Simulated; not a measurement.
# BGe (quartet): one geometry, many settings

Aim: run BGe (quartet) at one geometry under a spread of methods and options, and see what each costs and gives.

The runs use an electronic-structure code, Gaussian basis; the settings change from run to run.

20 further runs of the same task are left out: 5 that didn't finish, 15 set aside as unsound or not needed.

## (1) The geometry

The geometry is a PBE0/def2-TZVP stationary point (not a proven minimum). No spin-orbit coupling is included. The filled d shell of Ge may be among the frozen orbitals whatever the setting's name suggests; the logs give the count.

2 atoms, charge 0, spin multiplicity 4.

Atoms are counted from 1 here; the program's logs count them from 0.

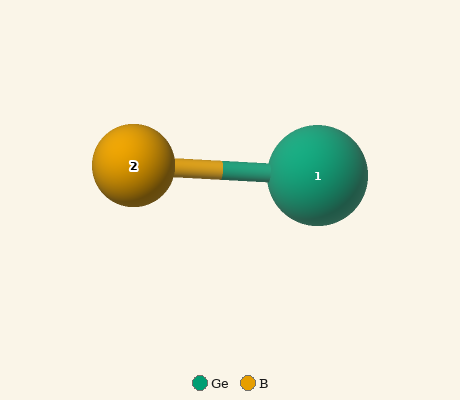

The geometry (germanium teal, boron amber); atoms are numbered from 1 in the order of the file.

Geometry (Å):

```
Ge    0.0000    0.0000    0.0000
B     0.0000    0.0000    1.9774
```

## (2) BCCD(T) on UHF/STO-3G

Contents of in.yaml:

```yaml
crystal:
  periodic: [false, false, false]
  atoms:
    - {symbol: Ge, position_ang: [0.000000, 0.000000, 0.000000]}
    - {symbol: B, position_ang: [0.000000, 0.000000, 1.977400]}
basis:
  gaussian: {orbitals: STO-3G}
magnetization: {spin_polarized: true, initial_magnetization: 3}
correlation: {method: bccd_t, electrons: outside_noble_gas}
output: {forces: true}
```

On the command line:

```
$ dft run in.yaml --threads 1 --pin off --events-out ev --progress --plain --max-ram 2393MiB
```

The program printed, shortened:

```text
Functional definition: HF
  name "HF"
  cite "Fock, Z. Phys. 61, 126 (1930) doi:10.1007/BF01340294"
  parent pbe
[...]
234 factors; integrals over basis functions are off by at most 3.8e-5 eV
[...]
mean field -56488.26099983 eV, -2075.9053026254 hartree, gradient 5.6e-6 eV, S^2 3.753156; 11 other end points of the search recorded, 0 dependent functions left out
determinant -56488.26099983 eV, -2075.9053026254 hartree, with singles and doubles -56490.44584403 eV, -2075.9855941688 hartree
determinant -56488.24470152 eV, -2075.9047036734 hartree, with singles and doubles -56490.43726574 eV, -2075.9852789222 hartree
determinant -56486.13758401 eV, -2075.8272685332 hartree, with singles and doubles -56487.20414055 eV, -2075.8664637632 hartree
determinant -56485.76643063 eV, -2075.8136288980 hartree, with singles and doubles -56487.81741142 eV, -2075.8890010519 hartree
determinant -56485.39652325 eV, -2075.8000350525 hartree, with singles and doubles -56487.03302697 eV, -2075.8601754548 hartree
determinant -56484.86808277 eV, -2075.7806152231 hartree, with singles and doubles -56487.18066662 eV, -2075.8656011122 hartree
determinant -56484.80684823 eV, -2075.7783648954 hartree, with singles and doubles -56488.02853053 eV, -2075.8967595362 hartree
determinant -56488.26099983 eV, -2075.9053026254 hartree, with singles and doubles -56490.44116216 eV, -2075.9854221131 hartree
determinant -56488.24470152 eV, -2075.9047036734 hartree, with singles and doubles -56490.43772308 eV, -2075.9852957294 hartree
15 core orbitals not correlated, not the lowest: weight in the atoms' cores, before any rotation towards them, 0.927 or more for the frozen orbitals, at most 0.108 for the correlated occupied ones
reference -56488.26099983 eV, -2075.9053026254 hartree; 5, 2 occupied and 3, 6 virtual orbitals, 234 factors
second order -1.37351715 eV of doubles, -0.00000000 eV of singles
cycle   1  -2.17933873 eV  change    8.2e-4 eV  update   3.5e-2
[...]
cycle  15  -2.15289410 eV  change   -2.7e-8 eV  update   1.4e-7
perturbative correction -0.08657009 eV, -0.0031813922 hartree
[...]
Total energy: -56490.50046403 eV, -2075.9876014165 hartree
Atom 0 at     0.000000     0.000000     0.000000 Å, force     0.000000     0.000000     2.570916 eV/Å
Atom 1 at     0.000000     0.000000     1.977400 Å, force    -0.000000    -0.000000    -2.570916 eV/Å
Dipole moment:    -0.000000    -0.000000     0.043274 e Å
```

Run time: 1.1 s. Hardware: 1 thread of Arm Neoverse V2, shared host.

From the report: ⟨S²⟩ of the determinant 3.753 (pure quartet: 3.75); correlation -2.2395 eV; largest double amplitude 0.14.

## (3) CASSCF(7,8)/6-31G

Contents of in.yaml:

```yaml
crystal:
  periodic: [false, false, false]
  atoms:
    - {symbol: Ge, position_ang: [0.000000, 0.000000, 0.000000]}
    - {symbol: B, position_ang: [0.000000, 0.000000, 1.977400]}
basis:
  gaussian: {orbitals: 6-31G}
magnetization: {spin_polarized: false, initial_magnetization: 3}
correlation: {active_space: {window: {electrons: 7, orbitals: 8}}}
scf: {lower_state_search: full}
output: {forces: true}
```

Same command.

The program printed, shortened:

```text
Functional definition: HF
  name "HF"
  cite "Fock, Z. Phys. 61, 126 (1930) doi:10.1007/BF01340294"
  parent pbe
[...]
376 factors; integrals over basis functions are off by at most 4.4e-4 eV
[...]
mean field -57132.32365284 eV, -2099.5741685621 hartree, gradient 3.3e-6 eV, S^2 3.750000; 10 other end points of the search recorded, 0 dependent functions left out
reference -57132.32365284 eV, -2099.5741685621 hartree; 20, 17 occupied and 18, 21 virtual orbitals, 376 factors
state -57134.13939824 eV, -2099.6408959748 hartree
[...]
Total energy: -57134.13939824 eV, -2099.6408959748 hartree
Atom 0 at     0.000000     0.000000     0.000000 Å, force    -0.000000    -0.000000    -1.060660 eV/Å
Atom 1 at     0.000000     0.000000     1.977400 Å, force     0.000000     0.000000     1.060660 eV/Å
Dipole moment:    -0.000000     0.000000    -0.055886 e Å
```

Run time: 3.6 s. Hardware: 1 thread of Arm Neoverse V2, shared host.

From the report: 1,568 determinants; active occupations 1.98, 1.91, 1.01, 0.98, 0.98, 0.06, 0.06, 0.03.

## (4) HF/cc-pVDZ

Contents of in.yaml:

```yaml
crystal:
  periodic: [false, false, false]
  atoms:
    - {symbol: Ge, position_ang: [0.000000, 0.000000, 0.000000]}
    - {symbol: B, position_ang: [0.000000, 0.000000, 1.977400]}
basis:
  gaussian: {orbitals: cc-pVDZ}
magnetization: {spin_polarized: true, initial_magnetization: 3}
hamiltonian: {xc: hf}
output: {orbitals: {seedname: orbitals}}
```

The command is unchanged.

The program printed:

```text
Functional definition: HF
  name "HF"
  cite "Fock, Z. Phys. 61, 126 (1930) doi:10.1007/BF01340294"
  parent pbe
  exchange = exact_x
  correlation = 0
462 factors; integrals over basis functions are off by at most 9.8e-4 eV
mean field evaluation 1: about -57140.3003 eV, gradient 4.8e0 eV
mean field evaluation 2: about -57140.3438 eV, gradient 4.9e0 eV
mean field evaluation 4: about -57140.8695 eV, gradient 1.2e0 eV
mean field evaluation 8: about -57140.9978 eV, gradient 3.4e-1 eV
mean field evaluation 16: about -57141.0069 eV, gradient 2.6e-5 eV
mean field evaluation 32: about -57133.1967 eV, gradient 8.7e0 eV
mean field -57141.00685883 eV, -2099.8932704964 hartree, gradient 2.6e-5 eV, S^2 3.755266; 0 other end points of the search recorded, 0 dependent functions left out
reference -57141.00685883 eV, -2099.8932704964 hartree; 20, 17 occupied and 21, 24 virtual orbitals, 462 factors
Total energy: -57141.00685883 eV, -2099.8932704964 hartree
```

Wall time 0.63 s (1 thread of Arm Neoverse V2, shared host).

From the report: ⟨S²⟩ of the determinant 3.755 (pure quartet: 3.75).

## (5) CISD/cc-pVDZ

Contents of in.yaml:

```yaml
crystal:
  periodic: [false, false, false]
  atoms:
    - {symbol: Ge, position_ang: [0.000000, 0.000000, 0.000000]}
    - {symbol: B, position_ang: [0.000000, 0.000000, 1.977400]}
basis:
  gaussian: {orbitals: cc-pVDZ}
magnetization: {spin_polarized: false, initial_magnetization: 3}
correlation: {active_space: {ras: {orbitals: [2, 3, 21], electrons: 7, max_holes: 2, max_particles: 2}, fixed_orbitals: true}}
scf: {lower_state_search: full}
output: {forces: true}
```

Same command.

The program printed, shortened:

```text
Functional definition: HF
  name "HF"
  cite "Fock, Z. Phys. 61, 126 (1930) doi:10.1007/BF01340294"
  parent pbe
[...]
462 factors; integrals over basis functions are off by at most 9.8e-4 eV
[...]
mean field -57140.95932628 eV, -2099.8915237075 hartree, gradient 5.0e-6 eV, S^2 3.750000; 11 other end points of the search recorded, 0 dependent functions left out
reference -57140.95932628 eV, -2099.8915237075 hartree; 20, 17 occupied and 21, 24 virtual orbitals, 462 factors
state -57144.53728033 eV, -2100.0230110934 hartree
[...]
Total energy: -57144.53728033 eV, -2100.0230110934 hartree
Atom 0 at     0.000000     0.000000     0.000000 Å, force     0.000000    -0.000000    -0.486253 eV/Å
Atom 1 at     0.000000     0.000000     1.977400 Å, force    -0.000000     0.000000     0.486253 eV/Å
Dipole moment:    -0.000000    -0.000000    -0.161070 e Å
```

It took 2.8 s on 1 thread of Arm Neoverse V2, shared host.

From the report: 6,478 determinants.

## (6) HF/def2-mTZVP

Contents of in.yaml:

```yaml
crystal:
  periodic: [false, false, false]
  atoms:
    - {symbol: Ge, position_ang: [0.000000, 0.000000, 0.000000]}
    - {symbol: B, position_ang: [0.000000, 0.000000, 1.977400]}
basis:
  gaussian: {orbitals: def2-mTZVP}
magnetization: {spin_polarized: true, initial_magnetization: 3}
hamiltonian: {xc: hf}
output: {forces: true, orbitals: {seedname: orbitals}}
```

Same command.

The program printed, shortened:

```text
Functional definition: HF
  name "HF"
  cite "Fock, Z. Phys. 61, 126 (1930) doi:10.1007/BF01340294"
  parent pbe
[...]
511 factors; integrals over basis functions are off by at most 8.6e-4 eV
[...]
mean field -57141.79368333 eV, -2099.9221857635 hartree, gradient 1.9e-5 eV, S^2 3.755972; 0 other end points of the search recorded, 0 dependent functions left out
[...]
reference -57141.79368333 eV, -2099.9221857635 hartree; 20, 17 occupied and 35, 38 virtual orbitals, 511 factors
Total energy: -57141.79368333 eV, -2099.9221857635 hartree
Atom 0 at     0.000000     0.000000     0.000000 Å, force     0.000000    -0.000000     0.563008 eV/Å
Atom 1 at     0.000000     0.000000     1.977400 Å, force    -0.000000    -0.000000    -0.563008 eV/Å
Dipole moment:    -0.000000    -0.000000    -0.041624 e Å
```

Run time: 0.96 s. Hardware: 1 thread of Arm Neoverse V2, shared host.

From the report: ⟨S²⟩ of the determinant 3.756 (pure quartet: 3.75).

## (7) BCCD on UHF/cc-pVDZ

Contents of in.yaml:

```yaml
crystal:
  periodic: [false, false, false]
  atoms:
    - {symbol: Ge, position_ang: [0.000000, 0.000000, 0.000000]}
    - {symbol: B, position_ang: [0.000000, 0.000000, 1.977400]}
basis:
  gaussian: {orbitals: cc-pVDZ}
magnetization: {spin_polarized: true, initial_magnetization: 3}
correlation: {method: bccd, electrons: valence}
accuracy: high
scf: {lower_state_search: off}
```

Same command.

The program printed, shortened:

```text
Functional definition: HF
  name "HF"
  cite "Fock, Z. Phys. 61, 126 (1930) doi:10.1007/BF01340294"
  parent pbe
[...]
783 factors; integrals over basis functions are off by at most 4.4e-9 eV
[...]
mean field -57141.00690565 eV, -2099.8932722171 hartree, gradient 3.2e-8 eV, S^2 3.755266; 0 other end points of the search recorded, 0 dependent functions left out
10 core orbitals not correlated: weight in the atoms' cores, before any rotation towards them, 1.000 or more for the frozen orbitals, at most 0.000 for the correlated occupied ones
reference -57141.00690565 eV, -2099.8932722171 hartree; 10, 7 occupied and 21, 24 virtual orbitals, 783 factors
second order -3.35410711 eV of doubles, -0.00000000 eV of singles
cycle   1  -3.83344371 eV  change   -4.8e-1 eV  update   8.0e-2
[...]
cycle  23  -4.10548992 eV  change  -6.8e-11 eV  update   1.7e-9
Total energy: -57145.11239557 eV, -2100.0441461887 hartree
Checks for a lower state left out: stability, starts, cluster_reference, orbital_swaps, neighbouring_geometries, increment
```

It took 1.9 s on 1 thread of Arm Neoverse V2, shared host.

From the report: ⟨S²⟩ of the determinant 3.755 (pure quartet: 3.75); correlation -4.1055 eV; largest double amplitude 0.09.

## (8) BCCD(T)/def2-SVP

Contents of in.yaml:

```yaml
crystal:
  periodic: [false, false, false]
  atoms:
    - {symbol: Ge, position_ang: [0.000000, 0.000000, 0.000000]}
    - {symbol: B, position_ang: [0.000000, 0.000000, 1.977400]}
basis:
  gaussian: {orbitals: def2-SVP}
magnetization: {spin_polarized: false, initial_magnetization: 3}
hamiltonian: {xc: {name: r2SCAN}}
correlation: {method: bccd_t, electrons: valence}
scf: {omitted_lower_state_checks: [cluster_reference]}
```

Launched as before.

The program printed, shortened:

```text
Functional definition: r2SCAN
  name "r2SCAN"
  cite "Furness, Kaplan, Ning, Perdew & Sun, J. Phys. Chem. Lett. 11, 8208 (2020) doi:10.1021/acs.jpclett.0c02405"
  cite "Furness, Kaplan, Ning, Perdew & Sun, J. Phys. Chem. Lett. 11, 9248 (2020) doi:10.1021/acs.jpclett.0c03077"
  parent r2scan
[...]
460 factors; integrals over basis functions are off by at most 7.4e-4 eV
[...]
mean field -57181.56656637 eV, -2101.3838122563 hartree, gradient 7.6e-7 eV, S^2 3.750000; 0 other end points of the search recorded, 0 dependent functions left out
10 core orbitals not correlated: weight in the atoms' cores, before any rotation towards them, 1.000 or more for the frozen orbitals, at most 0.000 for the correlated occupied ones
reference -57133.47101637 eV, -2099.6163333940 hartree; 10, 7 occupied and 26, 29 virtual orbitals, 460 factors
second order -7.03177944 eV of doubles, -0.38302295 eV of singles
cycle   1  -7.02931607 eV  change    3.7e-1 eV  update   8.8e-2
[...]
cycle  12  -7.39637949 eV  change    6.4e-6 eV  update   8.4e-6
perturbative correction -0.33423606 eV, -0.0122829485 hartree
Total energy: -57141.20163192 eV, -2099.9004282753 hartree
Checks for a lower state left out: cluster_reference
```

Run time: 3.2 s. Hardware: 1 thread of Arm Neoverse V2, shared host.

From the report: correlation -7.7306 eV; largest double amplitude 0.09.

## (9) CCSD on UHF/aug-cc-pVDZ

Contents of in.yaml:

```yaml
crystal:
  periodic: [false, false, false]
  atoms:
    - {symbol: Ge, position_ang: [0.000000, 0.000000, 0.000000]}
    - {symbol: B, position_ang: [0.000000, 0.000000, 1.977400]}
basis:
  gaussian: {orbitals: aug-cc-pVDZ}
magnetization: {spin_polarized: true, initial_magnetization: 3}
correlation: {method: ccsd, electrons: outside_noble_gas}
```

Launched as before.

The program printed, shortened:

```text
Functional definition: HF
  name "HF"
  cite "Fock, Z. Phys. 61, 126 (1930) doi:10.1007/BF01340294"
  parent pbe
[...]
640 factors; integrals over basis functions are off by at most 8.5e-4 eV
[...]
mean field -57141.05958602 eV, -2099.8952081848 hartree, gradient 2.9e-6 eV, S^2 3.756374; 8 other end points of the search recorded, 0 dependent functions left out
determinant -57141.05958602 eV, -2099.8952081848 hartree, with singles and doubles -57144.78044187 eV, -2100.0319471153 hartree
determinant -57138.69686457 eV, -2099.8083797732 hartree, with singles and doubles -57141.84974547 eV, -2099.9242460093 hartree
determinant -57138.54372867 eV, -2099.8027521325 hartree, with singles and doubles -57141.90930622 eV, -2099.9264348264 hartree
determinant -57138.41374194 eV, -2099.7979752083 hartree, with singles and doubles -57141.79967012 eV, -2099.9224057739 hartree
determinant -57137.98005576 eV, -2099.7820375353 hartree, with singles and doubles -57141.92759969 eV, -2099.9271070990 hartree
15 core orbitals not correlated: weight in the atoms' cores, before any rotation towards them, 0.999 or more for the frozen orbitals, at most 0.000 for the correlated occupied ones
reference -57141.05958602 eV, -2099.8952081848 hartree; 5, 2 occupied and 39, 42 virtual orbitals, 640 factors
second order -2.94455615 eV of doubles, -0.00000000 eV of singles
cycle   1  -3.71490006 eV  change   -7.2e-2 eV  update   1.8e-2
[...]
cycle  10  -3.73006340 eV  change   -3.7e-6 eV  update   5.5e-6
Total energy: -57144.78964941 eV, -2100.0322854862 hartree
```

Wall time 4 s (1 thread of Arm Neoverse V2, shared host).

From the report: ⟨S²⟩ of the determinant 3.756 (pure quartet: 3.75); correlation -3.7301 eV; T1 0.041; largest double amplitude 0.07.

## (10) BCCD/def2-SVPD

Contents of in.yaml:

```yaml
crystal:
  periodic: [false, false, false]
  atoms:
    - {symbol: Ge, position_ang: [0.000000, 0.000000, 0.000000]}
    - {symbol: B, position_ang: [0.000000, 0.000000, 1.977400]}
basis:
  gaussian: {orbitals: def2-SVPD}
magnetization: {spin_polarized: false, initial_magnetization: 3}
hamiltonian: {xc: {name: r2SCAN}}
correlation: {method: bccd, electrons: outside_noble_gas}
accuracy: high
```

Launched as before.

The program printed, shortened:

```text
Functional definition: r2SCAN
  name "r2SCAN"
  cite "Furness, Kaplan, Ning, Perdew & Sun, J. Phys. Chem. Lett. 11, 8208 (2020) doi:10.1021/acs.jpclett.0c02405"
  cite "Furness, Kaplan, Ning, Perdew & Sun, J. Phys. Chem. Lett. 11, 9248 (2020) doi:10.1021/acs.jpclett.0c03077"
  parent r2scan
[...]
1000 factors; integrals over basis functions are off by at most 4.7e-9 eV
[...]
mean field -57181.59620122 eV, -2101.3849013167 hartree, gradient 2.5e-8 eV, S^2 3.750000; 0 other end points of the search recorded, 0 dependent functions left out
[...]
15 core orbitals not correlated: weight in the atoms' cores, before any rotation towards them, 0.999 or more for the frozen orbitals, at most 0.000 for the correlated occupied ones
reference -57133.49632007 eV, -2099.6172632879 hartree; 5, 2 occupied and 38, 41 virtual orbitals, 1000 factors
second order -3.27525676 eV of doubles, -0.18233557 eV of singles
cycle   1  -3.78680412 eV  change   -3.3e-1 eV  update   7.1e-2
[...]
cycle  27  -3.99201532 eV  change  -3.9e-10 eV  update  5.7e-10
Total energy: -57137.48833539 eV, -2099.7639671449 hartree
```

Wall time 12 s (1 thread of Arm Neoverse V2, shared host); peak memory 0.26 GiB.

From the report: correlation -3.9920 eV; largest double amplitude 0.08.

## (11) All runs side by side

| level | correlated | functions | energy (eV) | time |
| --- | --- | --- | --- | --- |
| BCCD(T) on UHF/STO-3G | outside noble gas | 23 | -56490.5005 | 1.1 s |
| CASSCF(7,8)/6-31G |  | 38 | -57134.1394 | 3.6 s |
| HF/cc-pVDZ |  | 41 | -57141.0069 | 0.63 s |
| CISD/cc-pVDZ | outside noble gas | 41 | -57144.5373 | 2.8 s |
| HF/def2-mTZVP |  | 55 | -57141.7937 | 0.96 s |
| BCCD on UHF/cc-pVDZ | valence | 41 | -57145.1124 | 1.9 s |
| BCCD(T)/def2-SVP (on r2SCAN orbitals) | valence | 46 | -57141.2016 | 3.2 s |
| CCSD on UHF/aug-cc-pVDZ | outside noble gas | 59 | -57144.7896 | 4 s |
| BCCD/def2-SVPD (on r2SCAN orbitals) | outside noble gas | 58 | -57137.4883 | 12 s |

## (12) Summary of results

```
quantity                                      value
    runs                                          9
quickest                         HF/cc-pVDZ, 0.63 s
 slowest  BCCD/def2-SVPD (on r2SCAN orbitals), 12 s
```

**Reading.** Total energies in different bases, with other cores or another treatment of relativity can't be set against each other. BCCD/def2-SVPD (on r2SCAN orbitals) took 19 times as long as HF/cc-pVDZ; the jobs differ in more than the method.
